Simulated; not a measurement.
**YMnO3: a trial structure relaxed**

Where does YMnO3 go from the start given, structure reported for this formula (P6_3/mmc, No. 194)?

Method: DFT PBE, scalar-relativistic, plane waves, PAW.

### Step 1. Starting point

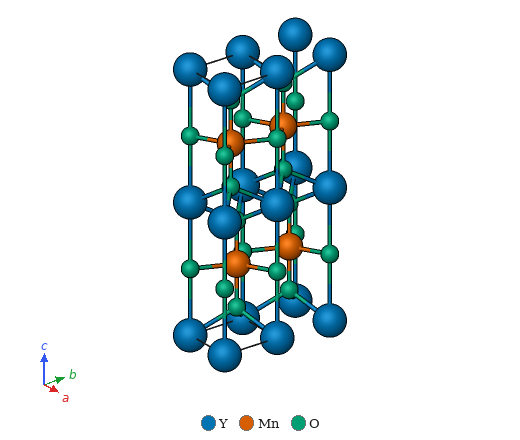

Start, viewed slightly off an axis; yttrium blue, manganese orange, oxygen teal. 1×2×1 cells are drawn. Atoms on the faces are drawn again on the opposite ones.

Coordinates:

```
Y Mn O
1.0
     3.63011    0.00000    0.00000
    -1.81506    3.14377    0.00000
     0.00000    0.00000   11.35350
Y Mn O
2 2 6
Direct
  0.00000 0.00000 0.00000
  0.00000 0.00000 0.50000
  0.33333 0.66667 0.25000
  0.66667 0.33333 0.75000
  0.00000 0.00000 0.25000
  0.00000 0.00000 0.75000
  0.33333 0.66667 0.08707
  0.66667 0.33333 0.58707
  0.33333 0.66667 0.41293
  0.66667 0.33333 0.91293
```

### Step 2. Probe: one point at the start

Contents of input.yaml:

```yaml
crystal:
  lattice:
    - [3.6301123418, 0.0, 0.0]
    - [-1.8150561709, 3.1437695066, 0.0]
    - [0.0, 0.0, 11.3535]
  atoms:
    - { symbol: "Y", position: [0.0, 0.0, 0.0] }
    - { symbol: "Y", position: [0.0, 0.0, 0.5] }
    - { symbol: Mn, position: [0.3333333333, 0.6666666667, 0.25], spin: 4.0 }
    - { symbol: Mn, position: [0.6666666667, 0.3333333333, 0.75], spin: 4.0 }
    - { symbol: O, position: [0.0, 0.0, 0.25] }
    - { symbol: O, position: [0.0, 0.0, 0.75] }
    - { symbol: O, position: [0.3333333333, 0.6666666667, 0.08707] }
    - { symbol: O, position: [0.6666666667, 0.3333333333, 0.58707] }
    - { symbol: O, position: [0.3333333333, 0.6666666667, 0.41293] }
    - { symbol: O, position: [0.6666666667, 0.3333333333, 0.91293] }
basis:
  ecutwfc: 420
kpoints:
  mp_grid: { grid: [6, 6, 2] }
hamiltonian:
  xc: pbe
scf:
  occupations: { method: gaussian, width: 0.1 }
  lower_state_search: "off"
output:
  forces: true
  stress: true
  eigenvalues: true
  populations: true
magnetization:
  spin_polarized: true
```

The run is started by

```
dft run input.yaml --threads 1 --pin off --max-ram 2560MiB --backend cpu --events-out ev --progress --plain --runs-dir out
```

Standard output, shortened:

```text
[...]
SCF converged after 16 iterations
Magnetization: 8.0000 μB (48.0000 up, 40.0000 down)
Absolute magnetization: 8.1769 μB (∫|ρ↑−ρ↓|, with the PAW one-centre terms)
Spin contamination: 0.0756 ħ² per cell (⟨S²⟩ above its minimum at these occupations)
[...]
Free energy (F): -18911.134825 eV
[...]
E sigma→0 (E₀):  -18911.133277 eV
Entropy (-TS):   -0.003096 eV (-0.310 meV/atom)
Fermi energy:    10.649025 eV
[...]
--- Forces (eV/Å), atoms counted from 1 ---
  atom   1  Y     -0.00000000     0.00000000     0.00000000
  atom   2  Y     -0.00000000    -0.00000000    -0.00000000
  atom   3  Mn    -0.00000000     0.00000000     0.00000000
  atom   4  Mn     0.00000000    -0.00000000     0.00000000
  atom   5  O      0.00000000    -0.00000000     0.00000000
  atom   6  O      0.00000000     0.00000000     0.00000000
  atom   7  O      0.00000000    -0.00000000    -0.78114005
  atom   8  O      0.00000000     0.00000000    -0.78114005
[...]
--- Stress (GPa, compression-positive) ---
       -3.489838       0.000000       0.000000
        0.000000      -3.489838       0.000000
        0.000000       0.000000       0.436578
  P = ⅓ Tr σ = -2.1810 GPa (-21.810 kbar)
--- Band table (eV; the first three rows and the last of 28) ---
[...]
--- Löwdin populations: 10 sites ---
  site symbol       q [e]    m [muB]
     0      Y      9.8489     0.0323
     1      Y      9.8489     0.0323
     2     Mn     13.6578     3.7191
     3     Mn     13.6578     3.7191
     4      O      6.8705     0.1191
     5      O      6.8705     0.1191
     6      O      6.7188     0.0465
     7      O      6.7188     0.0465
     8      O      6.7188     0.0465
     9      O      6.7188     0.0465
  spilling = 0.004209 (of n_electrons = 88.000000)
```

It took 23 s on 1 thread of Arm Neoverse V1, shared host; peak memory 0.49 GiB.

Per atom:

| atom | moment in the atom's sphere (μB) | Löwdin electrons |
| --- | --- | --- |
| Y1 | 0.01 | 9.85 |
| Y2 | 0.01 | 9.85 |
| Mn3 | 3.12 | 13.66 |
| Mn4 | 3.12 | 13.66 |
| O5 | 0.06 | 6.87 |
| O6 | 0.06 | 6.87 |
| O7 | 0.03 | 6.72 |
| O8 | 0.03 | 6.72 |
| O9 | 0.03 | 6.72 |
| O10 | 0.03 | 6.72 |

The Löwdin counts miss 0.37 of the 88 electrons, which the atomic orbitals do not span, so they are no charges.

Read-out: pressure -2.2 GPa, largest force 0.78 eV/Å, gap on this mesh none (metal). Stress or forces are large, so a loose relaxation on a coarse mesh comes first.

### Step 3. A loose first relaxation

input.yaml: that of step 2 with these lines changed.

```diff
@@ -8,4 +8,4 @@
     - { symbol: "Y", position: [0.0, 0.0, 0.5] }
-    - { symbol: Mn, position: [0.3333333333, 0.6666666667, 0.25], spin: 4.0 }
-    - { symbol: Mn, position: [0.6666666667, 0.3333333333, 0.75], spin: 4.0 }
+    - { symbol: Mn, position: [0.3333333333, 0.6666666667, 0.25], spin: 3.43 }
+    - { symbol: Mn, position: [0.6666666667, 0.3333333333, 0.75], spin: 3.43 }
     - { symbol: O, position: [0.0, 0.0, 0.25] }
@@ -32 +32,6 @@
   spin_polarized: true
+relax:
+  adjacent_minimum: "off"
+  f_tol: 0.04
+  max_steps: 70
+  cell: { stress_tol: 0.4 }
```

The run is started by

```
dft run input.yaml --threads 1 --pin off --max-ram 2560MiB --backend cpu --events-out ev --progress --plain --runs-dir out
```

Standard output:

```text
Warning: RAYON_NUM_THREADS=1 ignored (pool sized by the plan → 1); use --threads N
Engine: dft, aarch64-unknown-linux-gnu
Pseudopotentials: kind: paw
Pseudopotential: Y, paw, valence charge 11, recommended cutoff 420 eV (normal), Y.paw
Pseudopotential: Mn, paw, valence charge 15, recommended cutoff 420 eV (normal), Mn.paw
Pseudopotential: O, paw, valence charge 6, recommended cutoff 420 eV (normal), O.paw
Functional definition: PBE
  parameter kappa = 0.804
  parameter beta = 0.06672455060314922
  exchange = pbe_x(kappa = kappa, mu = beta*pi^2/3)
  correlation = pbe_c(beta = beta)
Crystal: 10 atoms, lattice volume = 129.569 Å³
Basis set: ecut = 420 eV, 2485 PW (Γ), exchange–correlation on 50×50×160 points (8 copies of the dense FFT grid, shifted against one another)
Bands: 58, of which v1, the nominal top of the filled ones, is band 44 counted from 1 (43 counted from 0)
Symmetry: 24 space group operations
Space group: P63/mmc (ITA 194), of the structure as read, at distance tolerance 5.1e-5 Å
Magnetic group: BNS 194.263 (UNI 1493), of the structure as read, at distance tolerance 5.1e-5 Å
k-points: 14 of 72
Non-local potential: Y, projectors of the file, l = 0: 3, l = 1: 2, l = 2: 2, l = 3: 1
Non-local potential: Mn, projectors of the file, l = 0: 3, l = 1: 2, l = 2: 3, l = 3: 1
Non-local potential: O, projectors of the file, l = 0: 2, l = 1: 2, l = 2: 1
PAW form: soft (Blöchl's): semilocal exchange-correlation on the pseudo side does not see the compensation charge
PAW one-centre angular grid: Y, 590 points (default); XC on 64 Gauss nodes
PAW one-centre angular grid: Mn, 590 points (default); XC on 64 Gauss nodes
PAW one-centre angular grid: O, 110 points (default); XC on 64 Gauss nodes
Initial density: superposition of atomic densities (chi_scale 0.1, normalization cell, long waves kept (reshape's long-wave potential 0.00 eV rms))
Starting moments: Σ|m| = 6.86 μB on 2 of 10 sites
Initial wavefunctions: pseudopotential atomic-orbital guess
Functional: x = pbe(κ = 0.804, μ = 0.2195149727645171), c = pbe(β = 0.06672455060314922)
SCF iter   1: F=—  HF=-18915.306415 eV  |F-HF|=—  |Δ(HF+E_count)|=         —  Δρ=1.08e-1 (↑9.37e-2 ↓1.08e-1)  dr2=5.17e1  dr2_m=3.95e-1  M=6.223 μB ∫|m|=6.464 μB  β_m=0.30  ethr=3.10e-3  ⟨swp⟩=5.0  Hψ=5277  notcnv=0  defer=18
preconditioner: auto → Kerker (q_TF=auto, 2.558 Å⁻¹)  [metal: Δε(μ)=0.019 eV  Ē_g=12.511 eV  σ=0.100 eV  W_gap=0.11  n_scr=38 (ndim 8)  ℏωp=26.9 eV  f_vac=0.000  D(μ)=6.03/eV (n_scr^D=52)]
spin=Collinear: Kerker preconditioning applied to the charge; magnetization (m = ρ↑ − ρ↓) channel mixes plain (no charge-response kernel on spin).
SCF iter   2: F=—  HF=-18911.405820 eV  |F-HF|=—  |Δ(HF+E_count)|=    3.90e0  Δρ=5.29e-2 (↑4.15e-2 ↓5.29e-2)  dr2=5.15e0  dr2_m=1.34e0  M=7.996 μB ∫|m|=8.117 μB  β_m=0.30  ethr=3.10e-3  ⟨swp⟩=3.7  Hψ=3594  notcnv=0  defer=167
preconditioner: auto → Resta (q_TF=auto, 2.558 Å⁻¹)  ε∞=5.1  [insulator: Δε(μ)=0.275 eV  Ē_g=13.208 eV  σ=0.100 eV  W_gap=0.54  n_scr=38 (ndim 8)  ℏωp=26.9 eV  f_vac=0.000  D(μ)=0.97/eV (n_scr^D=4)  ε∞_Penn≈5.1]
spin=Collinear: Resta preconditioning applied to the charge; magnetization (m = ρ↑ − ρ↓) channel mixes plain (no charge-response kernel on spin).
SCF iter   3: F=—  HF=-18910.968300 eV  |F-HF|=—  |Δ(HF+E_count)|=   4.38e-1  Δρ=3.07e-2 (↑2.94e-2 ↓3.07e-2)  dr2=1.52e0  dr2_m=7.24e-1  M=7.987 μB ∫|m|=8.120 μB  β_m=0.30  ethr=3.10e-3  ⟨swp⟩=2.3  Hψ=2606  notcnv=0  defer=157
SCF iter   4: F=—  HF=-18911.088271 eV  |F-HF|=—  |Δ(HF+E_count)|=   1.20e-1  Δρ=2.54e-2 (↑2.54e-2 ↓1.70e-2)  dr2=8.15e-1  dr2_m=3.38e-1  M=7.913 μB ∫|m|=8.055 μB  β_m=0.30  ethr=1.73e-3  ⟨swp⟩=3.0  Hψ=2636  notcnv=0  defer=154
Mixer restart at iter 4: flushing history
spin-set hold released at iteration 4 (the charge has settled, or the pull on large starting moments outlasts its swing): the magnetisation degrees of freedom join the quasi-Newton model from the next iteration; the mixer history was flushed
SCF iter   5: F=—  HF=-18911.029797 eV  |F-HF|=—  |Δ(HF+E_count)|=   5.85e-2  Δρ=1.60e-2 (↑1.24e-2 ↓1.60e-2)  dr2=1.45e-1  dr2_m=2.17e-1  M=8.000 μB ∫|m|=8.146 μB  β_m=0.39  ethr=9.26e-4  ⟨swp⟩=2.3  Hψ=2309  notcnv=0  defer=157
SCF iter   6: F=—  HF=-18911.081830 eV  |F-HF|=—  |Δ(HF+E_count)|=   5.20e-2  Δρ=9.75e-3 (↑8.97e-3 ↓9.75e-3)  dr2=7.21e-2  dr2_m=9.23e-2  M=8.000 μB ∫|m|=8.153 μB  β_m=0.67  ethr=1.65e-4  ⟨swp⟩=2.0  Hψ=1679  notcnv=0  defer=157
SCF iter   7: F=—  HF=-18911.131912 eV  |F-HF|=—  |Δ(HF+E_count)|=   5.01e-2  Δρ=1.82e-3 (↑1.82e-3 ↓1.26e-3)  dr2=1.09e-2  dr2_m=5.45e-4  M=8.000 μB ∫|m|=8.165 μB  β_m=0.67  ethr=8.19e-5  ⟨swp⟩=2.1  Hψ=2587  notcnv=0  defer=157
SCF iter   8: F=—  HF=-18911.133039 eV  |F-HF|=—  |Δ(HF+E_count)|=   1.13e-3  Δρ=8.76e-4 (↑6.19e-4 ↓8.76e-4)  dr2=3.37e-3  dr2_m=1.55e-4  M=8.000 μB ∫|m|=8.166 μB  β_m=0.83  ethr=1.24e-5  ⟨swp⟩=2.0  Hψ=2347  notcnv=0  defer=161
SCF iter   9: F=—  HF=-18911.135635 eV  |F-HF|=—  |Δ(HF+E_count)|=   2.60e-3  Δρ=6.18e-4 (↑6.18e-4 ↓5.74e-4)  dr2=1.83e-3  dr2_m=1.02e-5  M=8.000 μB ∫|m|=8.165 μB  β_m=0.68  ethr=3.83e-6  ⟨swp⟩=2.0  Hψ=2276  notcnv=0  defer=159
SCF iter  10: F=—  HF=-18911.135780 eV  |F-HF|=—  |Δ(HF+E_count)|=   1.45e-4  Δρ=1.73e-4 (↑1.73e-4 ↓1.46e-4)  dr2=6.83e-5  dr2_m=1.77e-5  M=8.000 μB ∫|m|=8.165 μB  β_m=0.77  ethr=2.08e-6  ⟨swp⟩=2.0  Hψ=2259  notcnv=0  defer=157
SCF iter  11: F=—  HF=-18911.134814 eV  |F-HF|=—  |Δ(HF+E_count)|=   9.66e-4  Δρ=3.84e-5 (↑3.71e-5 ↓3.84e-5)  dr2=4.27e-6  dr2_m=3.77e-7  M=8.000 μB ∫|m|=8.165 μB  β_m=0.88  ethr=7.76e-8  ⟨swp⟩=2.0  Hψ=2750  notcnv=0  defer=157
SCF iter  12: F=—  HF=-18911.134824 eV  |F-HF|=—  |Δ(HF+E_count)|=   1.03e-5  Δρ=7.64e-6 (↑7.64e-6 ↓7.31e-6)  dr2=1.56e-7  dr2_m=9.23e-9  M=8.000 μB ∫|m|=8.165 μB  β_m=0.87  ethr=4.85e-9  ⟨swp⟩=2.0  Hψ=2279  notcnv=0  defer=157
SCF iter  13: F=-18911.134825 eV  HF=-18911.134825 eV  |F-HF|=1.81e-8  |Δ(HF+E_count)|=   2.12e-7  Δρ=2.63e-6 (↑2.58e-6 ↓2.63e-6)  dr2=2.13e-8  dr2_m=9.38e-10  M=8.000 μB ∫|m|=8.165 μB  ethr=1.14e-10  ⟨swp⟩=10.6  Hψ=6503  notcnv=0
SCF 1 converged in 13 iterations: F = -18911.134825 eV  dr2 = 2.13e-8
relax step   1: F+E_penalty+E_count = -18911.13482471 eV  Δ(F+E_penalty+E_count) = +0.000e0 eV  max|allowed force component| = 7.812e-1 eV/Å  Δτ_max = 0.0000 Å  P = -2.181 GPa  Ω = 129.569 Å³  (13 SCF iters, dr2 threshold 1.00e-7 eV, accepted)
[... 22 lines left out ...]
relax step   2: F+E_penalty+E_count = -18911.18158395 eV  Δ(F+E_penalty+E_count) = -4.676e-2 eV  max|allowed force component| = 1.808e-1 eV/Å  Δτ_max = 0.0552 Å  P = +2.251 GPa  Ω = 125.638 Å³  energy of the carried Pulay correction = +1.372e-2 eV  (11 SCF iters, dr2 threshold 1.00e-6 eV, accepted)
[... 13 lines left out ...]
relax step   3: F+E_penalty+E_count = -18911.20365391 eV  Δ(F+E_penalty+E_count) = -2.207e-2 eV  max|allowed force component| = 9.109e-2 eV/Å  Δτ_max = 0.0213 Å  P = +0.109 GPa  Ω = 127.338 Å³  energy of the carried Pulay correction = +7.738e-3 eV  (8 SCF iters, dr2 threshold 1.00e-6 eV, accepted)
[... 11 lines left out ...]
relax step   4: F+E_penalty+E_count = -18911.20605293 eV  Δ(F+E_penalty+E_count) = -2.399e-3 eV  max|allowed force component| = 3.206e-2 eV/Å  Δτ_max = 0.0003 Å  P = -0.322 GPa  Ω = 127.582 Å³  energy of the carried Pulay correction = +6.885e-3 eV  (6 SCF iters, dr2 threshold 1.00e-6 eV, accepted)
[... 12 lines left out ...]
relax step   5: F+E_penalty+E_count = -18911.20773151 eV  Δ(F+E_penalty+E_count) = -1.679e-3 eV  max|allowed force component| = 4.331e-4 eV/Å  Δτ_max = 0.0036 Å  P = +0.041 GPa  Ω = 127.300 Å³  energy of the carried Pulay correction = +7.869e-3 eV  (6 SCF iters, dr2 threshold 4.01e-7 eV, accepted)
[... 11 lines left out ...]
relax step   6: F+E_penalty+E_count = -18911.20018984 eV  Δ(F+E_penalty+E_count) = +7.542e-3 eV  max|allowed force component| = 8.136e-4 eV/Å  Δτ_max = 0.0000 Å  P = -0.060 GPa  Ω = 127.300 Å³  stress off target by 6.04e-2 GPa  SCF on the basis re-selected at this cell (its energy is not comparable with the rows above)  (6 SCF iters)
basis re-selected at this cell: Δ(F+E_penalty+E_count) = +7.542e-3 eV, ΔP = -0.101 GPa vs the last step (what re-selecting the basis moved, of the pressure what is left beyond the Pulay correction that the steps carried, after the strain that the cell walked since its last selection, with what the two solves' SCF thresholds leave and, on support functions, any second-order correction that the steps lacked; it is no measure of the basis error at this ecutwfc). This SCF's stress stands 6.04e-2 GPa from its target on what of the cell is left free (relax.cell.stress_tol is 4.00e-1 GPa) and its largest allowed force component is 8.14e-4 eV/Å (relax.f_tol is 4.00e-2 eV/Å): within both
SCF converged after 6 iterations
Magnetization: 8.0000 μB (48.0000 up, 40.0000 down)
Absolute magnetization: 8.1876 μB (∫|ρ↑−ρ↓|, with the PAW one-centre terms)
Spin contamination: 0.0780 ħ² per cell (⟨S²⟩ above its minimum at these occupations)
Per-site moments (μB) at R_I (Å): [(0.012337930820899144, 0.9446928301646472), (0.012337930820899077, 0.9446928301646468), (3.1472254974094733, 0.7721984222414663), (3.1472254974094724, 0.772198422241466), (0.06915876169856272, 0.8587374985657169), (0.0691587616985629, 0.8587374985657167), (0.030731734154375967, 0.7721984222414663), (0.0307317341543761, 0.7721984222414667), (0.030731734154376304, 0.7721984222414667), (0.030731734154376238, 0.772198422241466)]
Free energy (F): -18911.200190 eV
Harris-Foulkes:  -18911.200190 eV  (|F-HF|=1.67e-9)
Internal energy: -18911.196928 eV  (E = F + TS)
E sigma→0 (E₀):  -18911.198559 eV
Entropy (-TS):   -0.003262 eV (-0.326 meV/atom)
Fermi energy:    10.858398 eV
--- Per-component energies (eV) ---
  E_band       = -780.630376
  E_kinetic    = 2261.110918
  E_local      = -7817.870207  (includes V_loc(G=0)·N_el)
  E_nonlocal   = 877.167005
  E_hartree    = 3035.433500
  E_xc         = -1017.577722
  E_vxc        = -1254.985518  (∫ρ·V_xc dr)
  E_paw        = -9200.240323  (= ΣΔE_a)
  E_vpaw       = -916.933100  (= ΣTr[D̂ρ^β])
  E_aug_tail   = 0.014463  (compensation charges beyond the density's cutoff)
  E_ewald      = -7049.234562
  E_smearing   = -0.003262  (= −TS)
  E_closure    = -0.000000  (closes the sum)
  Σ components = -18911.200190   (vs F -18911.200190, Δ=0.00e0)
--- Forces (eV/Å), atoms counted from 1 ---
  atom   1  Y      0.00000000     0.00000000     0.00000000
  atom   2  Y      0.00000000    -0.00000000     0.00000000
  atom   3  Mn     0.00000000    -0.00000000     0.00000000
  atom   4  Mn    -0.00000000     0.00000000     0.00000000
  atom   5  O     -0.00000000     0.00000000     0.00000000
  atom   6  O     -0.00000000    -0.00000000     0.00000000
  atom   7  O      0.00000000     0.00000000     0.00081360
  atom   8  O      0.00000000    -0.00000000     0.00081360
  atom   9  O      0.00000000     0.00000000    -0.00081360
  atom  10  O     -0.00000000    -0.00000000    -0.00081360
  max |Σ_I F_I| component: 8.33e-17 eV/Å
--- Stress (GPa, compression-positive) ---
       -0.060368       0.000000       0.000000
        0.000000      -0.060368      -0.000000
        0.000000      -0.000000      -0.057989
  P = ⅓ Tr σ = -0.0596 GPa (-0.596 kbar)
--- Band table (eV; the first three rows and the last of 28) ---
  k-point 0 ↑: bands = ["-71.2170", "-71.2170", "-40.0041", "-40.0041", "-39.8968", "-39.8968", "-39.8968", "-39.8968", "-31.1838", "-31.1835", "-11.7158", "-11.6452", "-11.0155", "-11.0155", "-11.0155", "-11.0155", "-8.4339", "-7.9480", "-7.6401", "-7.3497", "-6.8857", "-6.7437", "4.1265", "5.0628", "5.1115", "5.1115", "5.1847", "5.1847", "5.2157", "5.2157", "5.3733", "5.7750", "5.7750", "6.2507", "6.4504", "6.4504", "7.7159", "7.7863", "7.7863", "8.4320", "8.4320", "8.5472", "9.4417", "9.4417", "9.9051", "9.9964", "10.8346", "10.8346", "10.8828", "10.8828", "13.7778", "14.6809", "14.6809", "14.8155", "14.8155", "15.6029", "15.8123", "16.2779"]
[... 3 lines left out ...]
--- Relaxed structure (5 steps of the walk, 5 accepted, 1 SCFs on fresh bases) ---
  F+E_penalty+E_count = -18911.20018984 eV   max|allowed force component| = 8.136e-4 eV/Å   (the final SCF, on the basis selected at the relaxed cell)
  cell:  # Å, volume = 127.3000 Å³
    - [3.605762370619218, -2.3027270276002514e-35, 0.0]
    - [-1.802881185309609, 3.1226818129662433, 0.0]
    - [0.0, 0.0, 11.305863461556585]
  atoms:
    - { symbol: Y, position: [2.7494785146747967e-34, -8.675564987554749e-35, 3.055839126219769e-20] }
    - { symbol: Y, position: [5.309396369983586e-35, 3.54488881985044e-35, 0.4999999999999999] }
    - { symbol: Mn, position: [0.33333333333333337, 0.6666666666666667, 0.24999999999999994] }
    - { symbol: Mn, position: [0.6666666666666665, 0.33333333333333337, 0.7499999999999999] }
    - { symbol: O, position: [-2.9326516378719545e-34, -9.048560039796442e-34, 0.24999999999999994] }
    - { symbol: O, position: [1.091670416175132e-33, 1.1576247639333363e-33, 0.7499999999999999] }
    - { symbol: O, position: [0.33333333333333337, 0.6666666666666667, 0.08442253822574536] }
    - { symbol: O, position: [0.6666666666666665, 0.33333333333333337, 0.5844225382257452] }
    - { symbol: O, position: [0.33333333333333337, 0.6666666666666667, 0.41557746177425464] }
    - { symbol: O, position: [0.6666666666666665, 0.33333333333333337, 0.9155774617742544] }
--- Löwdin populations: 10 sites ---
  site symbol       q [e]    m [muB]
     0      Y      9.8713     0.0277
     1      Y      9.8713     0.0277
     2     Mn     13.6541     3.7244
     3     Mn     13.6541     3.7244
     4      O      6.8664     0.1273
     5      O      6.8664     0.1273
     6      O      6.7119     0.0421
     7      O      6.7119     0.0421
     8      O      6.7119     0.0421
     9      O      6.7119     0.0421
  spilling = 0.004187 (of n_electrons = 88.000000)
```

It took 94 s on 1 thread of Arm Neoverse V1, shared host; peak memory 0.52 GiB.

Relaxation path:

| step | energy from step 1 (eV/cell) | largest force component (eV/Å) | pressure (GPa) | volume (Å³) |
| --- | --- | --- | --- | --- |
| 1 | 0.0000 | 0.7812 | -2.18 | 129.57 |
| 2 | -0.0468 | 0.1808 | 2.25 | 125.64 |
| 3 | -0.0688 | 0.0911 | 0.11 | 127.34 |
| 4 | -0.0712 | 0.0321 | -0.32 | 127.58 |
| 5 | -0.0729 | 0.0004 | 0.04 | 127.30 |
| 6 | -0.0654 | 0.0008 | -0.06 | 127.30 |

Step 1 is the start. Step 6 repeats the geometry before it on a plane-wave basis chosen anew for that cell, so its energy need not be comparable with the rows above.

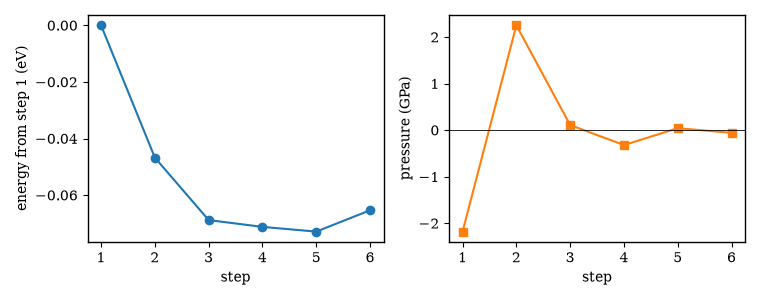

Energy and pressure along the relaxation.

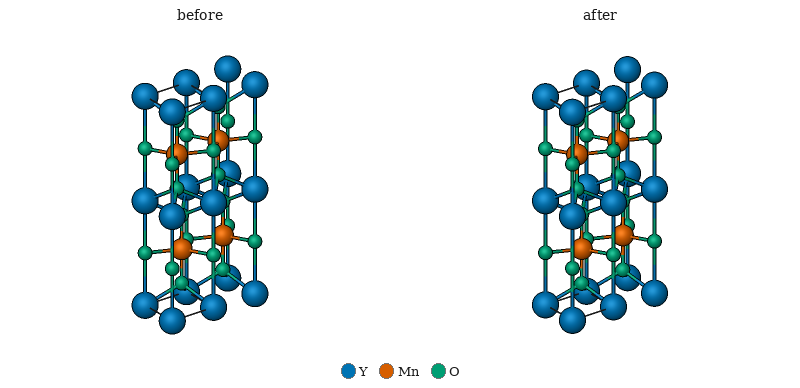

The structure before (left) and after (right) the relaxation, drawn at the same scale. The change is too small to see at this scale.

|  | before | after | change |
| --- | --- | --- | --- |
| a (Å) | 3.630 | 3.606 | -0.7 % |
| b (Å) | 3.630 | 3.606 | -0.7 % |
| c (Å) | 11.354 | 11.306 | -0.4 % |
| volume (Å³/atom) | 12.96 | 12.73 | -1.8 % |
| shortest distance (Å) | 1.850 | 1.872 | +1.2 % |
| space group (0.01 Å) | P6_3/mmc | P6_3/mmc | same |

The run keeps the 24 symmetry operations of the start, so it could not have lowered the symmetry.

Per atom:

| atom | moment in the atom's sphere (μB) | Löwdin electrons |
| --- | --- | --- |
| Y1 | 0.01 | 9.87 |
| Y2 | 0.01 | 9.87 |
| Mn3 | 3.15 | 13.65 |
| Mn4 | 3.15 | 13.65 |
| O5 | 0.07 | 6.87 |
| O6 | 0.07 | 6.87 |
| O7 | 0.03 | 6.71 |
| O8 | 0.03 | 6.71 |
| O9 | 0.03 | 6.71 |
| O10 | 0.03 | 6.71 |

The Löwdin counts miss 0.37 of the 88 electrons, which the atomic orbitals do not span, so they are no charges.

(Continued in part 2 of 2.)
